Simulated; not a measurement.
# CaMg: 7 runs along one coordinate

System: CaMg (P-6m2, 2 atoms in the cell).
Method: DFT PBEsol, scalar-relativistic, plane waves, PAW, no spin polarisation.

The 7 runs differ only in the geometry, by a strain of the cell at fixed fractional positions. Against run 4, the strain is εzz = η. The structure derives from a Materials Project entry.

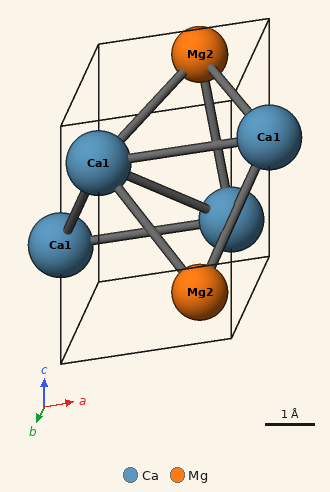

Figure 1. The structure of run 4 (ball-and-stick view of the cell of the calculation, seen at an oblique angle; atoms are numbered from 1 in the order of the input).

## Input of run 4
```yaml
crystal:
  lattice:
    - [3.6808, 0.0, 0.0]
    - [-1.8404, 3.1876663062, 0.0]
    - [0.0, 0.0, 5.5280496785]
  atoms:
    - { symbol: Ca, position: [0.0, 0.0, 0.5] }
    - { symbol: Mg, position: [0.6666666667, 0.3333333333, 0.0] }
basis:
  ecutwfc: 520.0
kpoints:
  mp_grid: { grid: [15, 15, 8] }
hamiltonian:
  xc: pbesol
scf:
  occupations: { method: gaussian, width: 0.15 }
output:
  forces: true
  stress: true
  eigenvalues: true
```

Command:
```bash
dft run input.yaml --threads 1 --pin off --max-ram 2048MiB --backend cpu --events-out ev --progress --plain --runs-dir out
```

Run 3 differs from it as follows:
```diff
-    - [0.0, 0.0, 5.5280496785]
+    - [0.0, 0.0, 5.4359]
```

## Results, with one run withheld

| run | strain parameter η (%) | free energy per atom, from the lowest run given (meV) | pressure (GPa) |
| --- | --- | --- | --- |
| 1 | −5.0009 | 9.64 | 1.09 |
| 2 | −3.3330 | 3.70 | 0.56 |
| 3 | −1.6669 | ? | ? |
| 4 | 0.0000 | 0.00 | −0.39 |
| 5 | 1.6670 | 2.29 | −0.80 |
| 6 | 3.3330 | 7.29 | −1.17 |
| 7 | 5.0009 | 14.84 | −1.50 |

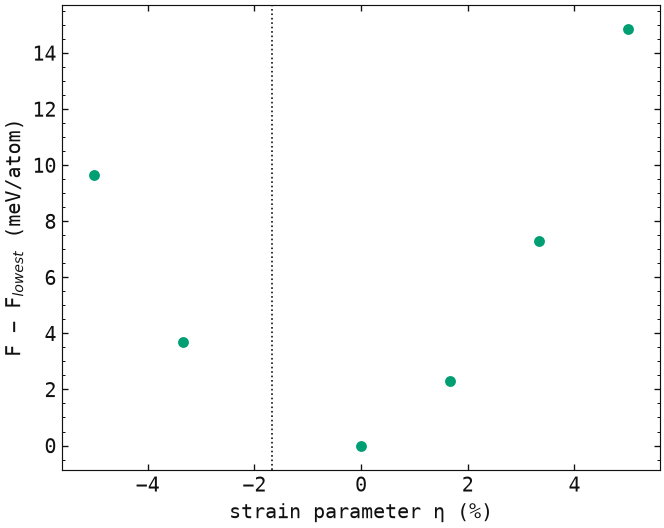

Figure 2. Free energy per atom of the runs given; the dotted line marks run 3.

Estimate the energy of run 3 from the others.

A cubic polynomial in the coordinate, fitted to the 6 runs given, misses them by at most 0.04 meV per atom. With x = η − 0.2778, it reads F = 0.22022 + 0.8223 x + 0.48782 x² − 0.0012341 x³ (meV per atom). At run 3 it gives 0.48 meV per atom, and the run itself gives 0.48. The fit has its minimum at η = −0.5624 %.

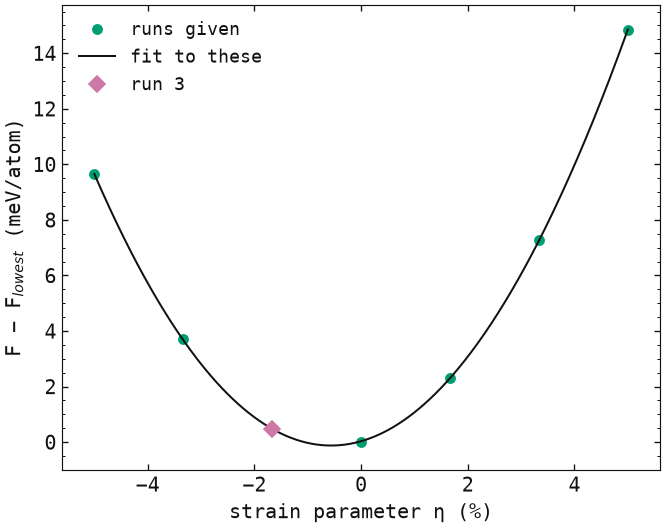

Figure 3. The fit and the withheld run.

## Output, shortened to warnings, some set-up lines, iterations and results (run 3)
```
Basis set: ecut = 520 eV, 1713 PW (Γ), exchange–correlation on 60×60×90 points (8 copies of the dense FFT grid, shifted against one another)
Symmetry: 12 space group operations
k-points: 135 of 1800 (time reversal used)
Initial density: superposition of atomic densities (neutral atoms: chi_scale 0, normalization atom), corrected by the library's trained network
[...]
SCF iter   1: F=—  HF=-3705.685931 eV  |F-HF|=—  |Δ(HF+E_count)|=         —  Δρ=2.29e-3  dr2=4.61e-3  ethr=1.77e-3  ⟨swp⟩=6.8  Hψ=12609  notcnv=0
SCF iter   2: F=—  HF=-3705.685421 eV  |F-HF|=—  |Δ(HF+E_count)|=   5.10e-4  Δρ=1.06e-3  dr2=7.20e-4  ethr=2.30e-5  ⟨swp⟩=1.3  Hψ=3038  notcnv=0
SCF iter   3: F=—  HF=-3705.685325 eV  |F-HF|=—  |Δ(HF+E_count)|=   9.57e-5  Δρ=4.38e-4  dr2=5.66e-4  ethr=3.60e-6  ⟨swp⟩=2.2  Hψ=3163  notcnv=0
SCF iter   4: F=—  HF=-3705.685187 eV  |F-HF|=—  |Δ(HF+E_count)|=   1.38e-4  Δρ=1.51e-4  dr2=2.20e-5  ethr=2.83e-6  ⟨swp⟩=2.0  Hψ=2137  notcnv=0
SCF iter   5: F=—  HF=-3705.685186 eV  |F-HF|=—  |Δ(HF+E_count)|=   1.21e-6  Δρ=5.82e-5  dr2=8.29e-6  ethr=1.10e-7  ⟨swp⟩=2.0  Hψ=3274  notcnv=0
SCF iter   6: F=—  HF=-3705.685184 eV  |F-HF|=—  |Δ(HF+E_count)|=   1.83e-6  Δρ=2.16e-5  dr2=1.35e-6  ethr=4.15e-8  ⟨swp⟩=1.6  Hψ=2029  notcnv=0
SCF iter   7: F=—  HF=-3705.685184 eV  |F-HF|=—  |Δ(HF+E_count)|=   2.81e-7  Δρ=8.29e-6  dr2=1.59e-7  ethr=6.77e-9  ⟨swp⟩=1.7  Hψ=2048  notcnv=0
SCF iter   8: F=-3705.685184 eV  HF=-3705.685184 eV  |F-HF|=3.48e-9  |Δ(HF+E_count)|=   3.73e-8  Δρ=1.41e-6  dr2=4.60e-9  ethr=5.00e-10  ⟨swp⟩=4.1  Hψ=5969  notcnv=0
SCF 1 converged in 8 iterations: F = -3705.685184 eV  dr2 = 4.60e-9
SCF converged after 8 iterations
Free energy (F): -3705.685184 eV
Harris-Foulkes:  -3705.685184 eV  (|F-HF|=3.48e-9)
Internal energy: -3705.668002 eV  (E = F + TS)
E sigma→0 (E₀):  -3705.676593 eV
Entropy (-TS):   -0.017182 eV (-8.591 meV/atom)
Fermi energy:    5.212998 eV
--- Per-component energies (eV) ---
  E_band       = -529.350296
  E_kinetic    = 350.825650
  E_local      = -2510.872731  (includes V_loc(G=0)·N_el)
  E_nonlocal   = 161.570763
  E_hartree    = 883.191418
  E_xc         = -162.309491
  E_vxc        = -204.600226  (∫ρ·V_xc dr)
  E_paw        = -1118.492419  (= ΣΔE_a)
  E_vpaw       = -92.656476  (= ΣTr[D̂ρ^β])
  E_aug_tail   = -0.000005  (compensation charges beyond the density's cutoff)
  E_ewald      = -1309.758843
  E_core_change = 0.177657  (= ΣΔE_core)
  E_smearing   = -0.017182  (= −TS)
  E_closure    = -0.000000  (closes the sum)
  Σ components = -3705.685184   (vs F -3705.685184, Δ=0.00e0)
--- Forces (eV/Å), atoms counted from 1 ---
  atom   1  Ca     0.00000000     0.00000000    -0.00000000
  atom   2  Mg     0.00000000     0.00000000    -0.00000000
  max |Σ_I F_I| component: 6.48e-17 eV/Å
--- Stress (GPa, compression-positive) ---
       -0.175975      -0.000000       0.000000
       -0.000000      -0.175975       0.000000
        0.000000       0.000000       0.551538
  P = ⅓ Tr σ = 0.0665 GPa (0.665 kbar)
```

Run times: 7 timed runs behind this (PBEsol single point; inputs of 2 atoms) took 10 to 12 s of wall time each (median 12 s), on one thread of Arm Neoverse V2. The hosts were shared with other jobs. The program was a development build.
